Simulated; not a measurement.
# Dielectric function and optical constants of LiCuO2

Aim: the dielectric function of LiCuO2, and the optical constants that follow from it.

Program: an electronic-structure code. Level of theory: DFT, PBE, plane-wave PAW, default files, scalar-relativistic, independent-particle optical response without local fields. Results are calculated unless marked as measured.

## 1. Starting point

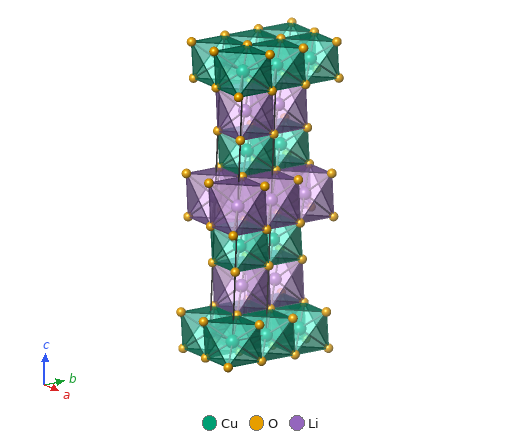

The cell as given, slightly off an axis (copper teal, oxygen orange, lithium purple). 1×2×1 cells are drawn. This picture shows the conventional cell, with its axes. Some periodic images of atoms are drawn too.

Coordinates:

```cif
data_structure
_symmetry_space_group_name_H-M 'R-3m:H'
_symmetry_Int_Tables_number 166
_cell_length_a 2.9437
_cell_length_b 2.9437
_cell_length_c 14.3357
_cell_angle_alpha 90.000
_cell_angle_beta 90.000
_cell_angle_gamma 120.000
_cell_volume 107.58
loop_
_atom_site_label
_atom_site_type_symbol
_atom_site_symmetry_multiplicity
_atom_site_Wyckoff_symbol
_atom_site_fract_x
_atom_site_fract_y
_atom_site_fract_z
_atom_site_occupancy
Cu1 Cu 3 a 0.00000 0.00000 0.00000 1
O1 O 6 c 0.33333 0.66667 0.92304 1
Li1 Li 3 b 0.66667 0.33333 0.83333 1
```

## 2. Ground state and bands

First the ground state: is it a metal or has it a gap?

This step: DFT, PBE, plane-wave PAW, default files, scalar-relativistic, ground state.

Input file input.yaml:

```yaml
crystal:
  lattice:
    - [1.4718471383, 0.8497713415, 4.7785718475]
    - [-1.4718471383, 0.8497713415, 4.7785718475]
    - [0.0, -1.699542683, 4.7785718475]
  atoms:
    - { symbol: Cu, position: [0.0, 0.0, 0.0] }
    - { symbol: O, position: [0.256374, 0.256374, 0.256374] }
    - { symbol: O, position: [0.743626, 0.743626, 0.743626] }
    - { symbol: Li, position: [0.5, 0.5, 0.5] }
kpoints:
  mp_grid: { grid: [9, 9, 9] }
  band_path:
    path:
      - [[0.0, 0.0, 0.0], [0.5, 0.0, 0.0], [0.5, 0.1877489, -0.1877489]]
      - [[0.8122511, 0.5, 0.1877489], [0.5, 0.5, 0.5], [0.0, 0.0, 0.0], [0.34387445, 0.0, -0.34387445]]
      - [[0.65612555, 0.34387445, 0.0], [0.5, 0.5, 0.0], [0.65612555, 0.65612555, 0.1877489], [0.5, 0.5, 0.5]]
      - [[0.5, 0.0, 0.0], [0.8122511, 0.34387445, 0.34387445]]
    npoints: 7
scf:
  occupations: { method: fermi_dirac, width: 0.05 }
  n_extra_bands: 8
hamiltonian:
  xc: pbe
  pseudopotentials: { kind: paw }
output:
  forces: true
  stress: true
  populations: true
  write_bands: true
  write_density: true
  write_potential: true
  elf: true
  volumetric_format: npy
```

On the command line:

```bash
dft run input.yaml --threads 2 --pin off --max-ram 5120MiB --backend cpu --events-out ev --progress --plain --runs-dir out
```

Numbers of over 12 decimals in the logs are rounded to 6 here.

The program printed:

```text
basis.fft_grid_basis auto: the FFT boxes are laid along the combinations [[1, -1, 0], [0, 1, 0], [0, -1, 1]] of the cell's own vectors, 2.944, 5.072 and 2.944 Å long. The dense box has 20×36×20 points. Along the cell's own vectors, as sized, it would have 36×36×36, 3.24 times as many. Of the 12 symmetry operations that the crystal satisfies within crystal.symmetry.tolerance (time reversal apart; of a slab, those that [...]
scf.n_extra_bands = 8 over 17 filled bands (N_el = 34.0): the run solves 25 bands
Engine: dft, aarch64-unknown-linux-gnu
Pseudopotentials: kind: paw
Pseudopotential: Cu, paw, valence charge 19, recommended cutoff 420 eV (normal), Cu.paw
Pseudopotential: O, paw, valence charge 6, recommended cutoff 420 eV (normal), O.paw
Pseudopotential: Li, paw, valence charge 3, recommended cutoff 420 eV (normal), Li.paw
Functional definition: PBE
  parameter kappa = 0.804
  parameter beta = 0.066725
  exchange = pbe_x(kappa = kappa, mu = beta*pi^2/3)
  correlation = pbe_c(beta = beta)
Crystal: 4 atoms, lattice volume = 35.860 Å³
Basis set: ecut = 420 eV, 681 PW (Γ), FFT grids on a1−a2, a2, −a2+a3, exchange–correlation on 40×72×40 points (8 copies of the dense FFT grid, shifted against one another)
Bands: 25, of which v1, the nominal top of the filled ones, is band 17 counted from 1 (16 counted from 0)
Symmetry: 12 space group operations
Space group: R-3m (ITA 166), of the structure as read, at distance tolerance 3.3e-5 Å
k-points: 85 of 729
Non-local potential: Cu, projectors of the file, l = 0: 3, l = 1: 2, l = 2: 3, l = 3: 1
Non-local potential: O, projectors of the file, l = 0: 2, l = 1: 2, l = 2: 1
Non-local potential: Li, projectors of the file, l = 0: 3, l = 1: 2, l = 2: 1
PAW form: soft (Blöchl's): semilocal exchange-correlation on the pseudo side does not see the compensation charge
PAW one-centre angular grid: Cu, 590 points (default); XC on 64 Gauss nodes
PAW one-centre angular grid: O, 110 points (default); XC on 64 Gauss nodes
PAW one-centre angular grid: Li, 110 points (default); XC on 64 Gauss nodes
Initial density: superposition of atomic densities (neutral atoms: chi_scale 0, normalization atom), corrected by the library's trained network
Initial wavefunctions: pseudopotential atomic-orbital guess
Functional: x = pbe(κ = 0.804, μ = 0.219515), c = pbe(β = 0.066725)
SCF iter   1: F=—  HF=-7963.641447 eV  |F-HF|=—  |Δ(HF+E_count)|=         —  Δρ=5.18e-3  dr2=6.17e-3  ethr=1.77e-3  ⟨swp⟩=5.3  Hψ=8457  notcnv=0  defer=124
preconditioner: auto → Kerker (q_TF=auto, 2.704 Å⁻¹)  [metal: Δε(μ)=0.023 eV  Ē_g=16.243 eV  σ=0.050 eV  W_gap=0.12  n_scr=16 (ndim 8)  ℏωp=30.4 eV  f_vac=0.003  D(μ)=4.96/eV (n_scr^D=66)]
SCF iter   2: F=—  HF=-7963.641046 eV  |F-HF|=—  |Δ(HF+E_count)|=   4.01e-4  Δρ=2.35e-3  dr2=2.00e-3  ethr=1.82e-5  ⟨swp⟩=2.3  Hψ=3592  notcnv=0  defer=143
SCF iter   3: F=—  HF=-7963.640713 eV  |F-HF|=—  |Δ(HF+E_count)|=   3.33e-4  Δρ=8.81e-4  dr2=7.35e-4  ethr=5.89e-6  ⟨swp⟩=1.9  Hψ=2778  notcnv=0  defer=143
SCF iter   4: F=—  HF=-7963.640595 eV  |F-HF|=—  |Δ(HF+E_count)|=   1.18e-4  Δρ=4.08e-4  dr2=1.85e-4  ethr=2.16e-6  ⟨swp⟩=1.0  Hψ=1956  notcnv=0  defer=143
SCF iter   5: F=—  HF=-7963.640543 eV  |F-HF|=—  |Δ(HF+E_count)|=   5.20e-5  Δρ=1.51e-4  dr2=7.47e-6  ethr=5.45e-7  ⟨swp⟩=2.0  Hψ=2770  notcnv=0  defer=143
SCF iter   6: F=—  HF=-7963.640522 eV  |F-HF|=—  |Δ(HF+E_count)|=   2.14e-5  Δρ=5.21e-5  dr2=1.09e-6  ethr=2.20e-8  ⟨swp⟩=2.2  Hψ=2737  notcnv=0  defer=143
SCF iter   7: F=-7963.640522 eV  HF=-7963.640522 eV  |F-HF|=1.75e-8  |Δ(HF+E_count)|=   2.30e-7  Δρ=2.03e-5  dr2=8.94e-8  ethr=2.94e-10  ⟨swp⟩=9.8  Hψ=14200  notcnv=0
SCF 1 converged in 7 iterations: F = -7963.640522 eV  dr2 = 8.94e-8
  greatest PAW one-centre occupation: 1.000 electrons in one spin orbital (limit 2), on the Cu atom at site 0 (counted from 0), in its partial waves of l = 0
NSCF: frozen V_eff on 67 k-points
SCF converged after 7 iterations
Free energy (F): -7963.640522 eV
Harris-Foulkes:  -7963.640522 eV  (|F-HF|=1.75e-8)
Internal energy: -7963.598477 eV  (E = F + TS)
E sigma→0 (E₀):  -7963.619500 eV
Entropy (-TS):   -0.042045 eV (-10.511 meV/atom)
Fermi energy:    8.696663 eV
--- Per-component energies (eV) ---
  E_band       = -574.552878
  E_kinetic    = 665.316144
  E_local      = -6217.738279  (includes V_loc(G=0)·N_el)
  E_nonlocal   = 446.601855
  E_hartree    = 2683.393152
  E_xc         = -247.188236
  E_vxc        = -316.821284  (∫ρ·V_xc dr)
  E_paw        = -1990.726038  (= ΣΔE_a)
  E_vpaw       = -518.715614  (= ΣTr[D̂ρ^β])
  E_aug_tail   = 0.005092  (compensation charges beyond the density's cutoff)
  E_ewald      = -3303.262168
  E_smearing   = -0.042045  (= −TS)
  E_closure    = 0.000000  (closes the sum)
  Σ components = -7963.640522   (vs F -7963.640522, Δ=0.00e0)
--- Forces (eV/Å), atoms counted from 1 ---
  atom   1  Cu     0.00000000     0.00000000     0.00000000
  atom   2  O      0.00000000     0.00000000     0.20516261
  atom   3  O      0.00000000     0.00000000    -0.20516261
  atom   4  Li    -0.00000000     0.00000000     0.00000000
  max |Σ_I F_I| component: 2.47e-32 eV/Å
--- Stress (GPa, compression-positive) ---
       -0.721749       0.000000       0.000000
        0.000000      -0.721749       0.000000
        0.000000       0.000000      -0.734659
  P = ⅓ Tr σ = -0.7261 GPa (-7.261 kbar)
--- Band table (eV; the first three rows and the last of 85) ---
  k-point 0: bands = [... 13 lower, 7.1853, 7.1853, 7.3453, 9.0892, 9.0892, 13.2973, 15.9276, 21.3582, ... 4 higher]
  k-point 1: bands = [... 13 lower, 7.1065, 7.2436, 7.3624, 8.7453, 9.0070, 13.8496, 16.5546, 21.2124, ... 4 higher]
  k-point 2: bands = [... 13 lower, 6.7543, 7.1776, 7.2150, 8.4404, 8.8670, 15.0950, 17.8664, 20.7970, ... 4 higher]
  k-point 84: bands = [... 13 lower, 6.3755, 7.1286, 7.3758, 8.7813, 9.0947, 14.9748, 16.5990, 21.3287, ... 4 higher]
--- Löwdin populations: 4 sites ---
  site symbol       q [e]
     0     Cu     17.7302
     1      O      6.8933
     2      O      6.8933
     3     Li      2.2848
  spilling = 0.005836 (of n_electrons = 34.000000)
```

Wall time 8.1 s (2 threads of Arm Neoverse N1, shared host); peak memory 0.35 GiB.

In the SCF lines HF is the Harris–Foulkes energy and dr2 the Hartree energy of the density residual, in eV; the loop may stop once dr2 is under the threshold and the program's other checks hold. Hψ counts applications of the Hamiltonian.

This run has no spin polarisation, although Cu can carry a moment.

Numbers from this step:

```
free energy         : -7963.6405 eV
Fermi energy        : 8.697 eV
electrons           : 34
symmetry operations : 12
pressure            : -0.7261 GPa
volume              : 35.86 Å³
gap on the path     : 0 eV
```

There are states at the Fermi level within the smearing, so the occupations stay smeared and the carriers get a Drude term. The cell is left with a pressure of -0.7 GPa and forces up to 0.21 eV/Å, as it stands unrelaxed at this level.

The electronic bands at the labelled points (eV, zero at the Fermi level; # counts the bands kept):

| point | #7 | #8 | #9 | #10 | #11 | #12 | #13 | #14 |
| --- | --- | --- | --- | --- | --- | --- | --- | --- |
| Γ | -1.51 | -1.51 | -1.35 | 0.39 | 0.39 | 4.60 | 7.23 | 12.66 |
| L | -2.62 | -2.44 | -2.00 | -0.33 | 0.13 | 8.76 | 9.97 | 10.85 |
| B1 | -2.49 | -1.93 | -1.80 | -0.20 | -0.16 | 9.87 | 9.97 | 10.55 |
| jump to B | -2.49 | -1.93 | -1.80 | -0.20 | -0.16 | 9.87 | 9.97 | 10.55 |
| Z | -1.80 | -1.60 | -1.60 | 0.44 | 0.44 | 5.77 | 7.47 | 12.71 |
| Γ | -1.51 | -1.51 | -1.35 | 0.39 | 0.39 | 4.60 | 7.23 | 12.66 |
| X | -2.50 | -1.87 | -1.86 | -0.18 | -0.16 | 9.98 | 10.02 | 10.54 |
| jump to Q | -2.50 | -1.87 | -1.86 | -0.18 | -0.16 | 9.98 | 10.02 | 10.54 |
| F | -2.66 | -2.44 | -2.07 | 0.32 | 0.39 | 7.32 | 9.12 | 12.01 |
| P1 | -2.69 | -2.39 | -2.01 | 0.07 | 0.34 | 7.76 | 9.13 | 11.85 |
| Z | -1.80 | -1.60 | -1.60 | 0.44 | 0.44 | 5.77 | 7.47 | 12.71 |
| jump to L | -2.62 | -2.44 | -2.00 | -0.33 | 0.13 | 8.76 | 9.97 | 10.85 |
| P | -2.69 | -2.39 | -2.01 | 0.07 | 0.34 | 7.76 | 9.13 | 11.85 |

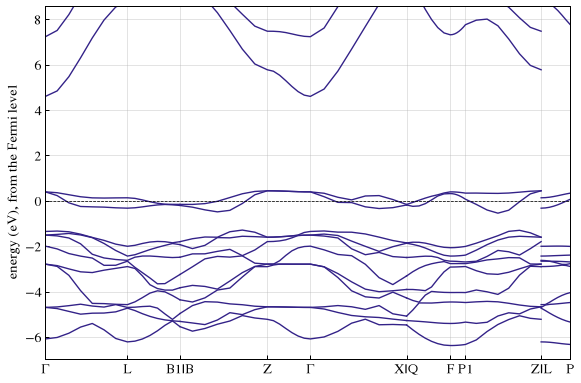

Electronic bands along the path.

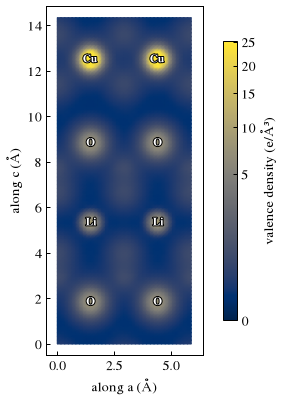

Valence density in the ac plane of the conventional cell at fractional y = 0.000, with atoms of Cu and O and Li within 0.2 Å of it. It is the smooth field of the valence electrons, not physical close to the nuclei. The map starts off the cell's origin, so that atoms lie inside it. The colour scale is stretched toward low values.

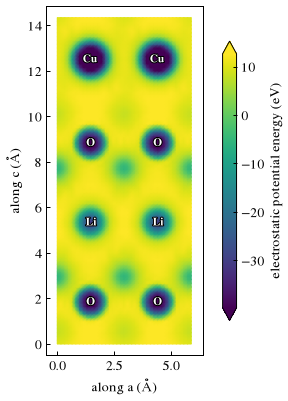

Electrostatic potential energy in the ac plane of the conventional cell at fractional y = 0.000, with atoms of Cu and O and Li within 0.2 Å of it. With pseudopotentials it is smooth inside the atoms' cores, unlike the true potential. The map starts off the cell's origin, so that atoms lie inside it.

## 3. Spectrum

The spectrum is a sum over vertical transitions between filled and empty bands at the fixed density, so many empty bands are needed.

This step: DFT, PBE, plane-wave PAW, default files, scalar-relativistic, independent-particle optical response without local fields.

input.yaml, the sections that differ from step 2:

```yaml
kpoints:
  mp_grid: { grid: [12, 12, 12] }
scf:
  occupations: { method: fermi_dirac, width: 0.1 }
output:
  optics:
    e_range: [0, 20]
    de: 0.05
    sigma: 0.15
    drude_damping: 0.1
    nscf_kmesh: { grid: [16, 16, 16] }
    bands: auto
# crystal, hamiltonian: as in step 2
```

The program printed:

```text
[...]
Crystal: 4 atoms, lattice volume = 35.860 Å³
Basis set: ecut = 420 eV, 681 PW (Γ), FFT grids on a1−a3, a2−a3, a3
Bands: 21, of which v1, the nominal top of the filled ones, is band 17 counted from 1 (16 counted from 0)
Symmetry: 12 space group operations
[...]
k-points: 189 of 1728
[...]
SCF iter   1: F=—  HF=-7963.703458 eV  |F-HF|=—  |Δ(HF+E_count)|=         —  Δρ=4.63e-3  dr2=8.34e-3  ethr=1.77e-3  ⟨swp⟩=4.9  Hψ=14977  notcnv=0
[...]
SCF iter  11: F=-7963.702763 eV  HF=-7963.702763 eV  |F-HF|=2.73e-12  |Δ(HF+E_count)|=  1.73e-11  Δρ=1.23e-7  dr2=4.26e-12  ethr=1.00e-12  ⟨swp⟩=2.0  Hψ=11397  notcnv=0
SCF 1 converged in 11 iterations: F = -7963.702763 eV  dr2 = 4.26e-12
[...]
NSCF: frozen V_eff on 417 k-points
output.optics: what the bands over the 75 summed would add to eps1, eps2 and the energy-loss function is held between a lower and an upper bound (4 Lanczos steps). eps1, eps2 and their loss function (loss_summed_bands) are given on every row as the summed bands alone make them. Along an axis, on a row where the two bounds hold the loss function to about 1 % of the greater of itself and 0.5 % of |1/eps|, its cell (loss_completed) is given, with the completed eps1 and eps2 that it is formed of (a cell that is left empty reads nan in the table and null in the record). The two bounds hold it so along every axis on all 400 rows up to 20.000 eV. [rest of the remark cut]
SCF converged after 11 iterations
Free energy (F): -7963.702763 eV
[...]
Internal energy: -7963.550612 eV  (E = F + TS)
E sigma→0 (E₀):  -7963.626688 eV
Entropy (-TS):   -0.152151 eV (-38.038 meV/atom)
Fermi energy:    8.681225 eV
[...]
--- Band table (eV; the first three rows and the last of 189) ---
  k-point 0: bands = [... 13 lower, 7.2007, 7.2007, 7.3476, 9.0946, 9.0946, 13.2999, 15.9332, 21.3605]
  k-point 1: bands = [... 13 lower, 7.1448, 7.2380, 7.3684, 8.8776, 9.0456, 13.6230, 16.3022, 21.2779]
  k-point 2: bands = [... 13 lower, 7.0035, 7.2692, 7.2924, 8.5277, 8.9367, 14.4326, 17.1925, 21.0376]
  k-point 188: bands = [... 13 lower, 6.8916, 7.1072, 7.1072, 9.1430, 9.1430, 14.4715, 16.1769, 21.4079]
```

Elapsed: 9.9 min, on 2 threads; peak memory 3 GiB.

Read-outs, printed or worked out from the files:

```
main peak of the optical conductivity above 1 eV, first axis : 15.00 eV
Drude plasma energy, first axis                              : 3.512 eV
bands summed                                                 : 75
spectra valid up to                                          : 68.6744 eV
program's estimate of the k-sum error in Im epsilon          : 0.46 %
electrons in the f-sum                                       : 20.85
```

The Im ε has structure finer than the step of the table below, so its rows give means over 2 eV, whole bins alone (the curve runs from 0.3 to 20 eV). Peaks (eV: height): E ∥ x or y 1.6: 20.1, 14.7: 4.05; E ∥ z 1.8: 13.7, 3.5: 8.03, 14.9: 5.33.

Table of Im ε by photon energy; means over each step:

| photon energy (eV) | E ∥ x or y | E ∥ z |
| --- | --- | --- |
| 2 | 10.3 | 5.38 |
| 4 | 1.88 | 3.16 |
| 6 | 0.884 | 1.20 |
| 8 | 1.33 | 1.25 |
| 10 | 1.41 | 1.55 |
| 12 | 2.24 | 2.34 |
| 14 | 2.84 | 3.36 |
| 16 | 2.88 | 2.53 |
| 18 | 2.14 | 1.85 |

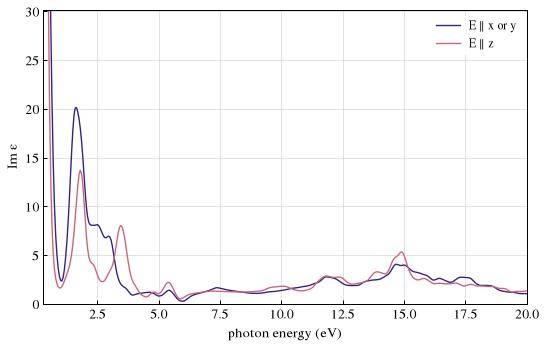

Im ε against photon energy. Below 1 eV the curve runs off the scale.

(Part 1 of 2 ends here.)

[Logs are printed without paths, hosts, clocks, repeated set-up lines and the standing remarks that a program may print on its own settings, such as how far it seeks lower states.]

[Hosts, paths, dates, database ids (printed as entryN), source tags and the programs' standing remarks are cut or masked in the printed files.]
